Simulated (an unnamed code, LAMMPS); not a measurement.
**Liquid Cu37Al22Si42 (at. %) at 1600 K (79 atoms): cheaper and dearer calculations compared**

One fixed geometry of liquid Cu37Al22Si42 (at. %) at 1600 K (79 atoms) is solved on a ladder of settings. A setting counts as converged where the r.m.s. difference of forces stays under 1 % of the r.m.s. force.

Main program and level: unnamed code; Kohn-Sham DFT, PBE, PAW (set soft_2), plane waves.

## 1. The starting structure

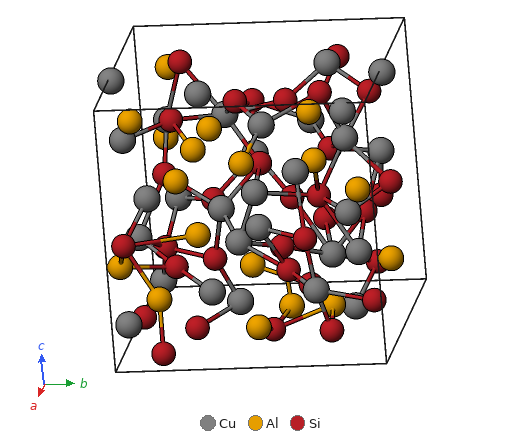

Start, viewed slightly off an axis; copper grey, aluminium orange, silicon red. Bonds to atoms that aren't drawn are left out. Some periodic images of atoms are drawn too.

The cell holds 79 atoms: 29 Cu, 17 Al and 33 Si. Cell: a = 11.350 Å, b = 11.350 Å, c = 11.350 Å, α = 90.0°, β = 90.0°, γ = 90.0°. 79 atoms (29 Cu, 17 Al, 33 Si) placed at random at 4.03 g/cm³, melted at 2000 K for 10 ps at fixed volume with the MEAM Al-Si-Mg-Cu-Fe potential (Jelinek et al., Phys. Rev. B 85, 245102 (2012)). Snapshot at the end of a hold of 10 ps at 1600 K and zero pressure.

Before any run, some limits are plain. The starting topology of bonds comes from the classical model, and needn't be the one that DFT or experiment would give. Only the Γ point is sampled in the main run, in a cell whose shortest periodic width is 11 Å.

## 2. The classical run that made the cell

A classical potential supplies the starting structure, since it reaches far longer times than DFT.

This step: classical MD, MEAM Al-Si-Mg-Cu-Fe potential (Jelinek et al., Phys. Rev. B 85, 245102 (2012)) (LAMMPS 22 Jul 2025 - Update 4).

The input, in.lmp:

```
# melt-quench of Cu29Al17Si33
units metal
atom_style atomic
boundary p p p
region box block 0 10.9960 0 10.9960 0 10.9960
create_box 3 box
mass 1 63.5460   # Cu
mass 2 26.9815   # Al
mass 3 28.0850   # Si
create_atoms 1 random 29 727523 NULL overlap 1.85 maxtry 2000
create_atoms 2 random 17 727530 NULL overlap 1.85 maxtry 2000
create_atoms 3 random 33 727537 NULL overlap 1.85 maxtry 2000
pair_style meam
pair_coeff * * library.meam AlS SiS MgS CuS FeS AlSiMgCuFe.meam CuS AlS SiS
neigh_modify delay 0 every 1 check yes
thermo_style custom step time temp pe press density
thermo_modify norm yes
timestep 0.002
thermo 100
min_style cg
minimize 1e-4 1e-4 200 2000
reset_timestep 0
velocity all create 2000 727524 mom yes dist gaussian
fix lim all nve/limit 0.05
fix lan all langevin 2000 2000 0.2 727525 zero yes
thermo 500
run 1000 post no
unfix lim
unfix lan
thermo 833
fix md all nvt temp 2000 2000 0.2
run 5000 post no
unfix md
thermo 833
# [... 15 lines left out ...]
thermo 1250
fix md all npt temp 300 300 0.2 iso 0 0 2
run 2500 post no
unfix md
thermo 100
min_style cg
minimize 0 1e-3 2000 20000
write_dump all custom glass.dump id type xs ys zs modify sort id
```

Command:

```sh
$ lmp -in in.lmp -log none -nocite
```

Numbers of over 12 decimals in the logs are rounded to 6 here.

The log of the run:

```text
LAMMPS (22 Jul 2025 - Update 4)
Created orthogonal box = (0 0 0) to (10.996 10.996 10.996)
Created 29 atoms
Created 17 atoms
Created 33 atoms
   Step          Time           Temp          PotEng         Press         Density
         0   0              0             -1.4495657      582919.47      4.0318381
        52   0.104          0             -3.5994724     -4602.7872      4.0318381
Minimization stats:
  Stopping criterion = energy tolerance
  Energy initial, next-to-last, final =
     -1.44956572773249  -3.59928173067418  -3.59947237041847
  Force two-norm initial, final = 153.12663 3.9479749
[... 50 lines left out ...]
     29000   58             322.32406     -3.7766597     -11483.226      4.1779194
   Step          Time           Temp          PotEng         Press         Density
     29000   58             322.32406     -3.7766597     -11483.226      4.1779194
     29100   58.2           322.32406     -3.8186227     -19061.218      4.1779194
     29141   58.282         322.32406     -3.8186488     -18797.698      4.1779194
Minimization stats:
  Stopping criterion = force tolerance
  Energy initial, next-to-last, final =
     -3.77665971223814  -3.81864875229247   -3.8186487525716
  Force two-norm initial, final = 8.022415 0.00081512511
  Iterations, force evaluations = 141 411
```

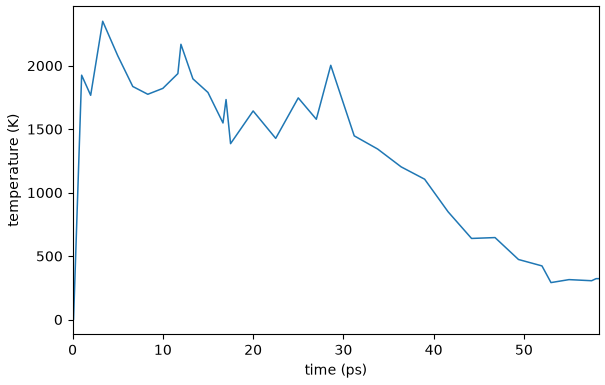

Temperature against time.

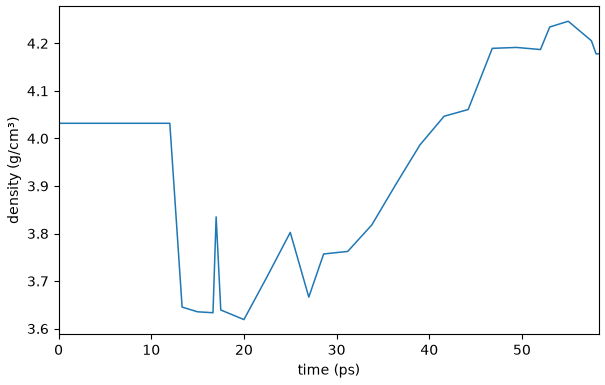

Density against time.

## 3. Plane-wave single point

The first run fixes the reference, at a cutoff of 420 eV.

The input, input.yaml:

```yaml
crystal:
  lattice:
    - [11.34996, 0.0, 0.0]
    - [0.0, 11.34996, 0.0]
    - [0.0, 0.0, 11.34996]
  atoms:
    - { symbol: Cu, position: [0.6336, 0.5034, 0.55234] }
    - { symbol: Cu, position: [0.87342, 0.70163, 0.70398] }
    - { symbol: Cu, position: [0.84452, 0.54371, 0.48596] }
    - { symbol: Cu, position: [0.61306, 0.03037, 0.76209] }
    - { symbol: Cu, position: [0.37982, 0.79786, 0.02666] }
    - { symbol: Cu, position: [0.36302, 0.37203, 0.05269] }
    - { symbol: Cu, position: [0.10973, 0.64294, 0.65702] }
    - { symbol: Cu, position: [0.24204, 0.74333, 0.91508] }
    - { symbol: Cu, position: [0.33742, 0.36746, 0.76033] }
    - { symbol: Cu, position: [0.54149, 0.853, 0.2851] }
    - { symbol: Cu, position: [0.48001, 0.03752, 0.34622] }
    - { symbol: Cu, position: [0.46335, 0.34655, 0.44133] }
    - { symbol: Cu, position: [0.62859, 0.42977, 0.36431] }
    - { symbol: Cu, position: [0.09553, 0.12992, 0.37186] }
    - { symbol: Cu, position: [0.2706, 0.14005, 0.72548] }
    - { symbol: Cu, position: [0.5922, 0.00236, 0.98304] }
    - { symbol: Cu, position: [0.17553, 0.06324, 0.08347] }
    - { symbol: Cu, position: [0.71651, 0.12032, 0.56826] }
    - { symbol: Cu, position: [0.19157, 0.44192, 0.56189] }
    - { symbol: Cu, position: [0.74335, 0.01937, 0.09827] }
    - { symbol: Cu, position: [0.65752, 0.84508, 0.47315] }
    - { symbol: Cu, position: [0.98015, 0.91138, 0.9628] }
    - { symbol: Cu, position: [0.33914, 0.72104, 0.21428] }
    - { symbol: Cu, position: [0.65096, 0.55193, 0.81503] }
    - { symbol: Cu, position: [0.77682, 0.3496, 0.98105] }
    - { symbol: Cu, position: [0.93346, 0.7523, 0.26824] }
    - { symbol: Cu, position: [0.76378, 0.34004, 0.21959] }
    - { symbol: Cu, position: [0.47714, 0.82508, 0.69933] }
    - { symbol: Cu, position: [0.21015, 0.90844, 0.56234] }
    - { symbol: Al, position: [0.66294, 0.73659, 0.6776] }
    - { symbol: Al, position: [0.79814, 0.31067, 0.44998] }
    - { symbol: Al, position: [0.13331, 0.38856, 0.11761] }
    - { symbol: Al, position: [0.81278, 0.09748, 0.89611] }
    - { symbol: Al, position: [0.97587, 0.41508, 0.91092] }
    - { symbol: Al, position: [0.92418, 0.5284, 0.13031] }
    - { symbol: Al, position: [0.66924, 0.76422, 0.12673] }
    - { symbol: Al, position: [0.47295, 0.57881, 0.06476] }
    - { symbol: Al, position: [0.91206, 0.26445, 0.6933] }
    - { symbol: Al, position: [0.72479, 0.00227, 0.31368] }
    - { symbol: Al, position: [0.90653, 0.16779, 0.24314] }
    - { symbol: Al, position: [0.06652, 0.12514, 0.86205] }
    - { symbol: Al, position: [0.07274, 0.09749, 0.59556] }
    - { symbol: Al, position: [0.67982, 0.2978, 0.73821] }
    - { symbol: Al, position: [0.81747, 0.4949, 0.72313] }
    - { symbol: Al, position: [0.85184, 0.92222, 0.62111] }
    - { symbol: Al, position: [0.77872, 0.75285, 0.89979] }
    - { symbol: Si, position: [0.70769, 0.54549, 0.05225] }
    - { symbol: Si, position: [0.2983, 0.89863, 0.81902] }
    - { symbol: Si, position: [0.59976, 0.18756, 0.26792] }
    - { symbol: Si, position: [0.88501, 0.78943, 0.09774] }
    - { symbol: Si, position: [0.27272, 0.57832, 0.41573] }
    - { symbol: Si, position: [0.8845, 0.0481, 0.4436] }
    - { symbol: Si, position: [0.38891, 0.01889, 0.01192] }
    - { symbol: Si, position: [0.28527, 0.20923, 0.94965] }
    - { symbol: Si, position: [0.50338, 0.71658, 0.49257] }
    - { symbol: Si, position: [0.3061, 0.10394, 0.25048] }
    - { symbol: Si, position: [0.40032, 0.29772, 0.23135] }
    - { symbol: Si, position: [0.16457, 0.85571, 0.12495] }
    - { symbol: Si, position: [0.0274, 0.74596, 0.86922] }
    - { symbol: Si, position: [0.51302, 0.43858, 0.86506] }
    - { symbol: Si, position: [0.2347, 0.2814, 0.40528] }
    - { symbol: Si, position: [0.32158, 0.59125, 0.80269] }
    - { symbol: Si, position: [0.40394, 0.49293, 0.59112] }
    - { symbol: Si, position: [0.33863, 0.85448, 0.37484] }
    - { symbol: Si, position: [0.75134, 0.6252, 0.29083] }
    - { symbol: Si, position: [0.11182, 0.87883, 0.36229] }
    - { symbol: Si, position: [0.94388, 0.72831, 0.4686] }
    - { symbol: Si, position: [0.46204, 0.18838, 0.78487] }
    - { symbol: Si, position: [0.1518, 0.59981, 0.04232] }
    - { symbol: Si, position: [0.31301, 0.73917, 0.61069] }
    - { symbol: Si, position: [0.53033, 0.23412, 0.01023] }
    - { symbol: Si, position: [0.09846, 0.66399, 0.27679] }
    - { symbol: Si, position: [0.96359, 0.96791, 0.23242] }
    - { symbol: Si, position: [0.09306, 0.43107, 0.73269] }
    - { symbol: Si, position: [0.54791, 0.99248, 0.55078] }
    - { symbol: Si, position: [0.48966, 0.56381, 0.29807] }
    - { symbol: Si, position: [0.96871, 0.17701, 0.05522] }
    - { symbol: Si, position: [0.51921, 0.75414, 0.89066] }
    - { symbol: Si, position: [0.36107, 0.13106, 0.54727] }
kpoints:
  mp_grid: { grid: [1, 1, 1] }
hamiltonian:
  xc: pbe
scf:
  occupations: { method: fermi_dirac, width: 0.05 }
output:
  forces: true
  stress: true
  populations: true
  dos:
    method: { smearing: { sigma: 0.08 } }
    de: 0.1
    projected: { site_lists: { Al: [Al], Cu: [Cu], Si: [Si] } }
  eigenvalues: true
  write_density: true
  write_potential: true
  volumetric_format: npy
  elf: true
```

Command:

```sh
$ dft run input.yaml --threads 8 --pin off --max-ram 15872MiB --backend cpu --events-out ev --progress --plain --runs-dir out
```

The log of the run:

```text
Engine: dft, x86_64-unknown-linux-gnu
Pseudopotentials: kind: paw
Pseudopotential: Cu, paw, valence charge 19, recommended cutoff 420 eV (normal), Cu.paw
Pseudopotential: Al, paw, valence charge 3, recommended cutoff 420 eV (normal), Al.paw
Pseudopotential: Si, paw, valence charge 4, recommended cutoff 420 eV (normal), Si.paw
[... 5 lines on functional and potentials left out ...]
Crystal: 79 atoms, lattice volume = 1462.120 Å³
Basis set: ecut = 420 eV, 28425 PW (Γ), exchange–correlation on 160×160×160 points (8 copies of the dense FFT grid, shifted against one another)
Bands: 446, of which v1, the nominal top of the filled ones, is band 367 counted from 1 (366 counted from 0)
Symmetry: 1 space group operations
Space group: P1 (ITA 1), of the structure as read, at distance tolerance 1.1e-4 Å
k-points: 1
[... 7 lines on functional and potentials left out ...]
Initial density: superposition of atomic densities (neutral atoms: chi_scale 0, normalization atom), corrected by the library's trained network
Initial wavefunctions: pseudopotential atomic-orbital guess
Functional: x = pbe(κ = 0.804, μ = 0.219515), c = pbe(β = 0.066725)
SCF iter   1: F=—  HF=-222210.296811 eV  |F-HF|=—  |Δ(HF+E_count)|=         —  Δρ=5.31e-3  dr2=1.48e0  ethr=1.77e-3  ⟨swp⟩=5.0  Hψ=1683  notcnv=0  defer=36
preconditioner: auto → Kerker (q_TF=auto, 2.432 Å⁻¹)  [metal: Δε(μ)=0.049 eV  Ē_g=5.973 eV  σ=0.050 eV  W_gap=0.24  n_scr=364 (ndim 8)  ℏωp=21.8 eV  f_vac=0.008  D(μ)=37.53/eV (n_scr^D=250)]
SCF iter   2: F=—  HF=-222210.164356 eV  |F-HF|=—  |Δ(HF+E_count)|=   1.32e-1  Δρ=3.12e-3  dr2=6.42e-1  ethr=2.02e-4  ⟨swp⟩=1.0  Hψ=513  notcnv=0  defer=36
SCF iter   3: F=—  HF=-222210.074851 eV  |F-HF|=—  |Δ(HF+E_count)|=   8.95e-2  Δρ=2.63e-3  dr2=9.98e-2  ethr=8.75e-5  ⟨swp⟩=2.0  Hψ=659  notcnv=0  defer=36
SCF iter   4: F=—  HF=-222210.058247 eV  |F-HF|=—  |Δ(HF+E_count)|=   1.66e-2  Δρ=5.30e-4  dr2=1.03e-2  ethr=1.36e-5  ⟨swp⟩=2.0  Hψ=762  notcnv=0  defer=36
SCF iter   5: F=—  HF=-222210.057502 eV  |F-HF|=—  |Δ(HF+E_count)|=   7.45e-4  Δρ=2.15e-4  dr2=2.17e-3  ethr=1.40e-6  ⟨swp⟩=2.0  Hψ=560  notcnv=0  defer=36
SCF iter   6: F=—  HF=-222210.057500 eV  |F-HF|=—  |Δ(HF+E_count)|=   1.70e-6  Δρ=2.13e-4  dr2=7.44e-4  ethr=2.95e-7  ⟨swp⟩=2.0  Hψ=757  notcnv=0  defer=36
SCF iter   7: F=—  HF=-222210.057455 eV  |F-HF|=—  |Δ(HF+E_count)|=   4.50e-5  Δρ=1.04e-4  dr2=3.02e-4  ethr=1.01e-7  ⟨swp⟩=2.0  Hψ=753  notcnv=0  defer=36
SCF iter   8: F=—  HF=-222210.057455 eV  |F-HF|=—  |Δ(HF+E_count)|=   4.66e-7  Δρ=3.87e-5  dr2=6.89e-5  ethr=4.12e-8  ⟨swp⟩=2.0  Hψ=506  notcnv=0  defer=36
SCF iter   9: F=—  HF=-222210.055916 eV  |F-HF|=—  |Δ(HF+E_count)|=   1.54e-3  Δρ=3.39e-5  dr2=2.56e-5  ethr=9.38e-9  ⟨swp⟩=2.0  Hψ=734  notcnv=0  defer=41
SCF iter  10: F=—  HF=-222210.055920 eV  |F-HF|=—  |Δ(HF+E_count)|=   3.66e-6  Δρ=3.20e-5  dr2=1.41e-5  ethr=3.49e-9  ⟨swp⟩=2.0  Hψ=774  notcnv=0  defer=41
SCF iter  11: F=—  HF=-222210.055920 eV  |F-HF|=—  |Δ(HF+E_count)|=   2.39e-7  Δρ=7.72e-6  dr2=1.74e-6  ethr=1.92e-9  ⟨swp⟩=2.0  Hψ=696  notcnv=0  defer=41
SCF iter  12: F=—  HF=-222210.055920 eV  |F-HF|=—  |Δ(HF+E_count)|=   4.63e-7  Δρ=6.48e-6  dr2=6.41e-7  ethr=2.37e-10  ⟨swp⟩=2.0  Hψ=629  notcnv=0  defer=41
SCF iter  13: F=—  HF=-222210.055920 eV  |F-HF|=—  |Δ(HF+E_count)|=   5.76e-8  Δρ=4.60e-6  dr2=2.51e-7  ethr=8.73e-11  ⟨swp⟩=2.0  Hψ=774  notcnv=0  defer=41
SCF iter  14: F=-222210.055920 eV  HF=-222210.055920 eV  |F-HF|=1.75e-8  |Δ(HF+E_count)|=   1.36e-8  Δρ=1.18e-6  dr2=3.80e-8  ethr=1.36e-11  ⟨swp⟩=16.0  Hψ=3412  notcnv=0
SCF 1 converged in 14 iterations: F = -222210.055920 eV  dr2 = 3.80e-8
  greatest PAW one-centre occupation: 1.000 electrons in one spin orbital (limit 2), on the Cu atom at site 6 (counted from 0), in its partial waves of l = 0
SCF converged after 14 iterations
Free energy (F): -222210.055920 eV
Harris-Foulkes:  -222210.055920 eV  (|F-HF|=1.75e-8)
Internal energy: -222209.729748 eV  (E = F + TS)
E sigma→0 (E₀):  -222209.892834 eV
Entropy (-TS):   -0.326172 eV (-4.129 meV/atom)
Fermi energy:    8.084549 eV
--- Per-component energies (eV) ---
  E_band       = -14826.688267
  E_kinetic    = 10273.719466
  E_local      = -192475.186363  (includes V_loc(G=0)·N_el)
  E_nonlocal   = 12338.378065
  E_hartree    = 86795.784850
  E_xc         = -5024.318390
  E_vxc        = -5291.197225  (∫ρ·V_xc dr)
  E_paw        = -73084.974056  (= ΣΔE_a)
  E_vpaw       = -13263.954355  (= ΣTr[D̂ρ^β])
  E_aug_tail   = 0.008428  (compensation charges beyond the density's cutoff)
  E_ewald      = -61033.141748
  E_smearing   = -0.326172  (= −TS)
  E_closure    = -0.000000  (closes the sum)
  Σ components = -222210.055920   (vs F -222210.055920, Δ=0.00e0)
--- Forces (eV/Å), atoms counted from 1 ---
  atom   1  Cu    -0.46751815     0.29448189     1.23530844
  atom   2  Cu     0.92694664     0.63279856    -0.17622608
  atom   3  Cu    -0.35217590    -0.19667532     0.06435857
  atom   4  Cu     0.26178731     0.19880351    -0.50257777
  atom   5  Cu     1.82214864     1.46564357     1.72411100
  atom   6  Cu    -0.02534719     0.39649296    -0.57708312
  atom   7  Cu    -0.11459747    -0.01821348     0.10098269
  atom   8  Cu    -3.33584002    -1.88391939    -0.90105759
  atom   9  Cu    -0.44931543     0.47452341     0.14470948
  atom  10  Cu     0.05506223    -1.17418325    -0.10910025
  atom  11  Cu    -0.35605152     0.37578830     0.90863533
  atom  12  Cu    -1.01939768    -0.47272797     0.12815998
  atom  13  Cu     1.11563137     0.01914172    -1.31325564
  atom  14  Cu    -0.06469688    -0.37169447    -0.08824111
[...]
atom  78  Si     1.15553099     0.01730877    -0.80912299
  atom  79  Si     0.42060472     0.12614289    -0.64893791
  max |Σ_I F_I| component: 3.37e-5 eV/Å
--- Stress (GPa, compression-positive) ---
       -5.856167       0.292908      -0.302455
        0.292908      -6.297914       0.055714
       -0.302455       0.055714      -3.691763
  P = ⅓ Tr σ = -5.2819 GPa (-52.819 kbar)
--- Band table (eV) ---
  k-point 0: bands = ["-106.1403", "-105.6640", "-105.5138", "-105.3508", [... 430 levels ...], "11.6968", "11.7330", "11.8048", "11.8324", "11.9026", "11.9809", "12.0472", "12.1322", "12.1383", "12.2118", "12.2732", "12.3246"]
--- Löwdin populations: 79 sites ---
  site symbol       q [e]
     0     Cu     18.5535
     1     Cu     18.4050
     2     Cu     18.4984
[...]
78     Si      4.1725
  spilling = 0.007402 (of n_electrons = 734.000000)
```

Elapsed: 6.3 s, on 8 threads of AMD EPYC 9R45, shared host; peak memory 2.2 GiB; 45 s of CPU time.

The run gave:

```
free energy                             : -222210.0559 eV
free energy per atom                    : -2812.7855 eV/atom
SCF cycles                              : 14
pressure                                : -5.282 GPa
r.m.s. force component                  : 0.7601 eV/Å
longest force                           : 3.936 eV/Å
Fermi energy                            : 8.085 eV
levels partly filled by over 2 per cent : 8
spilling of the projection              : 0.007402
```

The r.m.s. force component of 0.76 eV/Å and the pressure of -5.3 GPa set the scale for the differences below.

## 4. K-mesh 2×2×2

A denser mesh tests the sampling of the Brillouin zone.

input.yaml, the sections that differ from step 3:

```yaml
kpoints:
  mp_grid: { grid: [2, 2, 2] }
output:
  forces: true
  stress: true
  populations: intrinsic
  dos:
    method: { smearing: { sigma: 0.1 } }
    de: 0.1
    projected: { site_lists: { Al: [Al], Cu: [Cu], Si: [Si] } }
  eigenvalues: true
# crystal, hamiltonian, scf: as in step 3
```

The log of the run:

```text
[...]
Crystal: 79 atoms, lattice volume = 1462.120 Å³
Basis set: ecut = 420 eV, 28425 PW (Γ), exchange–correlation on 160×160×160 points (8 copies of the dense FFT grid, shifted against one another)
Bands: 446, of which v1, the nominal top of the filled ones, is band 367 counted from 1 (366 counted from 0)
Symmetry: 1 space group operations
[...]
k-points: 8
[...]
SCF iter   1: F=—  HF=-222211.471625 eV  |F-HF|=—  |Δ(HF+E_count)|=         —  Δρ=2.66e-3  dr2=3.37e-1  ethr=1.77e-3  ⟨swp⟩=5.2  Hψ=13642  notcnv=0  defer=256
[...]
SCF iter  12: F=—  HF=-222211.451420 eV  |F-HF|=—  |Δ(HF+E_count)|=   1.86e-7  Δρ=3.22e-6  dr2=1.73e-7  ethr=8.29e-11  ⟨swp⟩=2.0  Hψ=5936  notcnv=0  defer=313
SCF iter  13: F=-222211.451420 eV  HF=-222211.451420 eV  |F-HF|=2.67e-8  |Δ(HF+E_count)|=   2.11e-8  Δρ=1.69e-6  dr2=4.72e-8  ethr=1.36e-11  ⟨swp⟩=11.9  Hψ=17148  notcnv=0
SCF 1 converged in 13 iterations: F = -222211.451420 eV  dr2 = 4.72e-8
[...]
SCF converged after 13 iterations
Free energy (F): -222211.451420 eV
[...]
Internal energy: -222211.147386 eV  (E = F + TS)
E sigma→0 (E₀):  -222211.299403 eV
Entropy (-TS):   -0.304034 eV (-3.849 meV/atom)
Fermi energy:    7.988745 eV
[...]
Σ components = -222211.451420   (vs F -222211.451420, Δ=0.00e0)
--- Forces (eV/Å), atoms counted from 1 ---
  atom   1  Cu    -0.45682060     0.36944629     1.30977016
  atom   2  Cu     0.88785851     0.55193114    -0.11517552
  atom   3  Cu    -0.40445853    -0.02258443     0.12677153
  atom   4  Cu     0.06448839     0.19155088    -0.43935536
[...]
atom  79  Si     0.20801610     0.06424942    -0.90072847
  max |Σ_I F_I| component: 1.80e-5 eV/Å
--- Stress (GPa, compression-positive) ---
       -5.568648      -0.125187      -0.128155
       -0.125187      -6.479288       0.041947
       -0.128155       0.041947      -4.838965
  P = ⅓ Tr σ = -5.6290 GPa (-56.290 kbar)
--- Band table (eV; the first three rows and the last of 8) ---
[...]
--- intrinsic populations: 79 sites ---
  site symbol       q [e]
     0     Cu     18.5995
     1     Cu     18.4397
     2     Cu     18.5452
[...]
78     Si      4.3134
  spilling = 0.000000 (of n_electrons = 734.000000)
```

The job ended after 50 s (8 threads; peak memory 12 GiB; 5.5 min of CPU time).

The program notes that it cut back its work space to fit the memory limit.

Forces differ from the reference by 154 meV/Å r.m.s., 20 % of their size, far over a tolerance of 1 %; the energy by -18 meV/atom and the pressure by -0.35 GPa. It took 50 s and 13 cycles; the reference's time can't be set against it, since the two runs asked for unlike analyses. This is the tighter run, so the reference isn't converged in this setting (nor is this run shown to be).

[end of part 1 of 3]

[Logs are printed without paths, hosts, clocks, repeated set-up lines and the standing remarks that a program may print on its own settings, such as how far it seeks lower states.]

[Hosts, paths, dates, database ids (printed as entryN), source tags and the programs' standing remarks are cut or masked in the printed files.]
